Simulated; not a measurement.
# Exchange in KCoF₃, computed in two ways

KCoF₃, cubic, space group Pm3̄m (No. 221), with a = 4.071 Å. Both sets of couplings belong to the same antiferromagnetic state, computed with PBEsol+U (a plane-wave cutoff of 420 eV and 4 × 8 × 8 k-points for the magnetic cell of 10 atoms), with U = 3.5 eV on Co d. One comes from small turns of the moments, whose directions were held while everything else could respond; the other from the magnetic force theorem: the moments turn rigidly by small angles and nothing else responds. Energies follow E = −Σ J(ij) e(i)·e(j) with each pair counted twice, so J > 0 favours parallel moments.

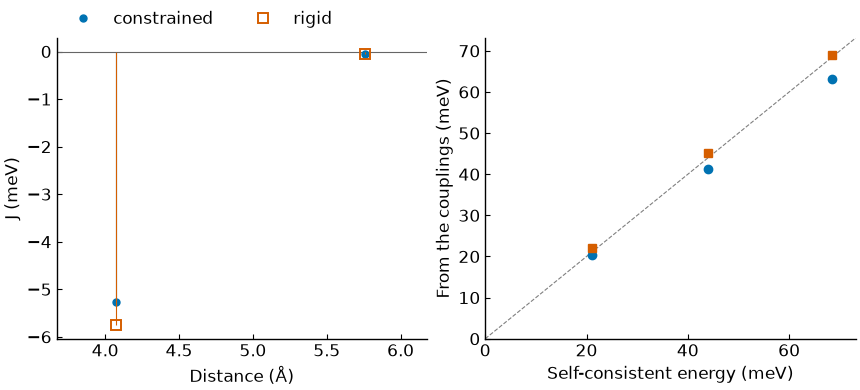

At 4.07 Å, where coupling is strongest, J is −5.27 meV with constrained and −5.75 meV with rigid moments. The second plot sets the energies of three other collinear orders, as the couplings predict them, against self-consistent runs (all per magnetic atom and from this state). The constrained set is off by 5.18 meV at most, the rigid one by 1.20 meV, so for these orders the rigid couplings come closer on the whole, which can also be errors that cancel. Rigid moments are the cheaper approximation; they can miss the size of a coupling and at times its sign. The measured Néel temperature is about 117 K (PMC9892507).

What the underlying runs cost (PBEsol+U, spin-polarised, KCoF3, cutoff 420 eV), all on 8 threads of Arm Neoverse V1, shared host:

| run | atoms | k-mesh | runs | wall time |
| --- | --- | --- | --- | --- |
| SCF | 5 | 8×8×8 | 1 | 36 s |
| SCF | 10 | 8×8×4 | 1 | 16 s |
| SCF | 10 | 8×4×8 | 1 | 23 s |
| SCF, exchange couplings and bands, from a saved state | 10 | 4×8×8 | 2 | 1.9 to 31 min each |

Each time is that of one step. Some steps read the files of earlier runs, which need not all be listed here.
